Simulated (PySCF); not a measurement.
## SiH2SO: single-point calculation

- system: SiH2SO, SMILES O[Si]S
- method: RPA (PBE)/3-21G, RKS (PySCF 2.14.0)

The geometry comes from this level: PBE0-D4/def2-TZVP.

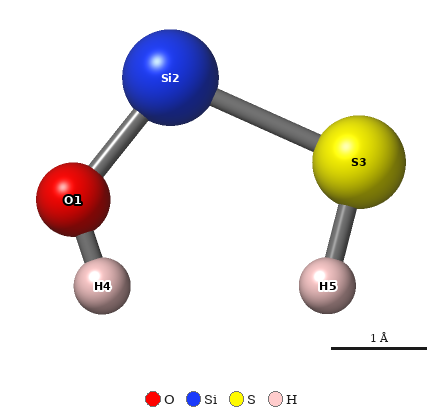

*The structure (ball-and-stick view, seen on its broad side; atoms are numbered from 1 in the order of the input).*

Bond lengths as drawn: H–O 0.96 Å, H–S 1.35 Å, O–Si 1.65 Å and S–Si 2.18 Å.

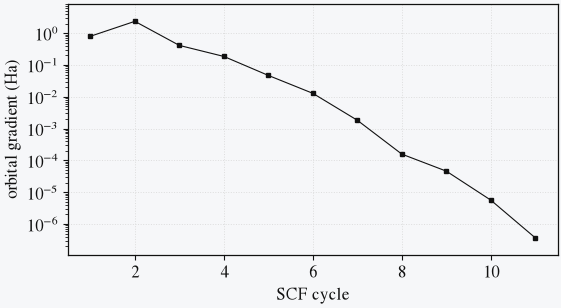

*Convergence of the self-consistent field: orbital gradient against the SCF cycle.*

The residual comes down, with one marked jump up, by a factor of about 3, at step 2.

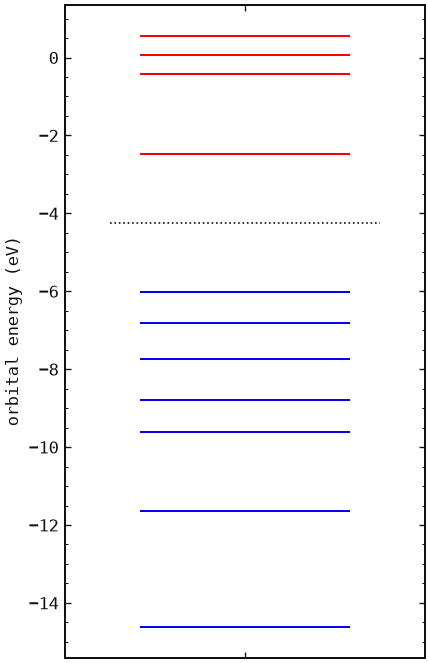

*Orbital energies near the frontier (SCF reference); the dotted line parts filled from empty levels, and levels within 0.02 eV of each other stand side by side.*

Highest filled −6.02 eV, lowest empty −2.47 eV, 3.55 eV apart.

These pictures come from the run below.

Input (input.py)
```python
from pyscf import gto, dft
from pyscf.gw.rpa import RPA

mol = gto.M(
    atom='''
O       -1.194700      -0.658900      -0.325800
Si      -0.956800       0.951300      -0.079500
S        1.167700       1.118600       0.360300
H       -0.489400      -1.308100      -0.267200
H        1.523000      -0.176500       0.270700
''',
    verbose=4,
    spin=0,
    max_memory=1860,
    basis='3-21g',
)

mf = dft.RKS(mol)
mf.xc = 'pbe'
mf.conv_tol = 1e-10
mf.grids.level = 4
mf.kernel()
if not mf.converged:
    mf = mf.newton().run(mf.mo_coeff, mf.mo_occ)

rpa = RPA(mf, frozen=11)
rpa.kernel()
e_exx = mf.to_hf().energy_tot(mf.make_rdm1())
energy = e_exx + rpa.e_corr
print('E = %.10f Eh' % energy)
```

Command:
```bash
OMP_NUM_THREADS=1 python input.py
```

Output
```
PySCF version 2.14.0

[INPUT] num. atoms = 5
[INPUT] num. electrons = 40
[INPUT] charge = 0
[INPUT] spin (= nelec alpha-beta = 2S) = 0
[INPUT] symmetry False subgroup None
[INPUT] Mole.unit = angstrom
[INPUT] Symbol           X                Y                Z      unit          X                Y                Z       unit  Magmom
[INPUT]  1 O     -1.194700000000  -0.658900000000  -0.325800000000 AA   -2.257655801018  -1.245140543476  -0.615672771383 Bohr   0.0
[INPUT]  2 Si    -0.956800000000   0.951300000000  -0.079500000000 AA   -1.808089955984   1.797696462299  -0.150233226903 Bohr   0.0
[INPUT]  3 S      1.167700000000   1.118600000000   0.360300000000 AA    2.206633195655   2.113847642938   0.680868322681 Bohr   0.0
[INPUT]  4 H     -0.489400000000  -1.308100000000  -0.267200000000 AA   -0.924831965362  -2.471950743544  -0.504934820484 Bohr   0.0
[INPUT]  5 H      1.523000000000  -0.176500000000   0.270700000000 AA    2.878052887713  -0.333536660986   0.511548861920 Bohr   0.0

nuclear repulsion = 133.931581836101
number of shells = 23
number of NR pGTOs = 75
number of NR cGTOs = 39
basis = 3-21g
ecp = {}

******** <class 'pyscf.dft.rks.RKS'> ********
method = RKS
initial guess = minao
damping factor = 0
level_shift factor = 0
DIIS = <class 'pyscf.scf.diis.CDIIS'>
diis_start_cycle = 1
diis_space = 8
diis_damp = 0
SCF conv_tol = 1e-10
SCF conv_tol_grad = None
SCF max_cycles = 50
direct_scf = True
direct_scf_tol = 1e-13
XC library pyscf.dft.libxc version 7.0.0
    S. Lehtola, C. Steigemann, M. J.T. Oliveira, and M. A.L. Marques.,  SoftwareX 7, 1–5 (2018)
XC functionals = pbe
    J. P. Perdew, K. Burke, and M. Ernzerhof.,  Phys. Rev. Lett. 77, 3865 (1996)
    J. P. Perdew, K. Burke, and M. Ernzerhof.,  Phys. Rev. Lett. 78, 1396 (1997)
    J. P. Perdew, K. Burke, and M. Ernzerhof.,  Phys. Rev. Lett. 77, 3865 (1996)
    J. P. Perdew, K. Burke, and M. Ernzerhof.,  Phys. Rev. Lett. 78, 1396 (1997)
radial grids:
    Treutler-Ahlrichs [JCP 102, 346 (1995); DOI:10.1063/1.469408] (M4) radial grids

becke partition: Becke, JCP 88, 2547 (1988); DOI:10.1063/1.454033
pruning grids: <function nwchem_prune>
grids dens level: 4
symmetrized grids: False
atomic radii adjust function: <function treutler_atomic_radii_adjust>
small_rho_cutoff = 0
Set gradient conv threshold to 1e-05
Initial guess from minao.
tot grids = 117288
init E= -759.543468468155
  HOMO = -0.248814508498153  LUMO = -0.109245158140652  gap/eV = 3.79788
cycle= 1 E= -759.655122576889  delta_E= -0.112  |g|= 0.796  |ddm|= 2.31
  HOMO = -0.122875000369971  LUMO = -0.0186633361486681  gap/eV = 2.83574
cycle= 2 E= -758.446660352309  delta_E= 1.21  |g|= 2.35  |ddm|=  2.6
  HOMO = -0.203747954110236  LUMO = -0.086530773062651  gap/eV = 3.18964
cycle= 3 E= -759.72347081471  delta_E= -1.28  |g|= 0.411  |ddm|= 2.32
  HOMO = -0.215153286476334  LUMO = -0.0831380074651613  gap/eV = 3.59232
cycle= 4 E= -759.775535993771  delta_E= -0.0521  |g|= 0.185  |ddm|= 0.875
  HOMO = -0.226471131540312  LUMO = -0.09392277946852  gap/eV = 3.60682
cycle= 5 E= -759.787977921413  delta_E= -0.0124  |g|= 0.0468  |ddm|= 0.367
  HOMO = -0.220549032543884  LUMO = -0.089715680667164  gap/eV = 3.56016
cycle= 6 E= -759.788782510726  delta_E= -0.000805  |g|= 0.0128  |ddm|= 0.0997
  HOMO = -0.221420385530984  LUMO = -0.0911154145162141  gap/eV = 3.54578
cycle= 7 E= -759.788838820004  delta_E= -5.63e-05  |g|= 0.00182  |ddm|= 0.0236
  HOMO = -0.221301159468568  LUMO = -0.0909325626562341  gap/eV = 3.54751
cycle= 8 E= -759.788840134029  delta_E= -1.31e-06  |g|= 0.000157  |ddm|= 0.0029
  HOMO = -0.221296737693297  LUMO = -0.0909274861777796  gap/eV = 3.54753
cycle= 9 E= -759.788840142584  delta_E= -8.55e-09  |g|= 4.58e-05  |ddm|= 0.000373
  HOMO = -0.221297920271238  LUMO = -0.0909293200202166  gap/eV = 3.54751
cycle= 10 E= -759.788840143245  delta_E= -6.61e-10  |g|= 5.61e-06  |ddm|= 9.5e-05
  HOMO = -0.221297777555819  LUMO = -0.090929385365961  gap/eV = 3.54750
cycle= 11 E= -759.78884014326  delta_E= -1.48e-11  |g|= 3.65e-07  |ddm|= 1.31e-05
  HOMO = -0.221297751934166  LUMO = -0.0909293957886996  gap/eV = 3.54750
Extra cycle  E= -759.78884014326  delta_E=    0  |g|= 1.07e-06  |ddm|= 1.73e-06
converged SCF energy = -759.78884014326

******** <class 'pyscf.gw.rpa.RPA'> ********
method = RPA
nocc = 9  nmo = 28
frozen orbitals = 11
mem_avail = 1726.06  mem_blk = 0.01  auxlen = 200

******** <class 'pyscf.df.df.DF'> ********
auxbasis = auxmol.basis = {'H': 'def2-svp-ri', 'O': 'def2-svp-ri', 'Si': 'def2-svp-ri', 'S': 'def2-svp-ri'}
Lowest orbital energy difference:  1.3037e-01
E(RPA) = -758.458100818971  E_corr = -0.373886131660596  E_hf = -758.08421468731
E = -758.9450619890 Eh
```

Results in brief

- outcome: converged
- total energy: −758.945062 hartree
- SCF energy: −759.788840 hartree
- correlation energy: −0.373886 hartree
- basis functions: 39
- HOMO of the SCF reference: −6.02 eV
- LUMO of the SCF reference: −2.47 eV
- hardware: 1 thread of Arm Neoverse V1, 24 GiB of memory available, shared host
- wall time: 4.2 s
- peak memory: 0.24 GiB
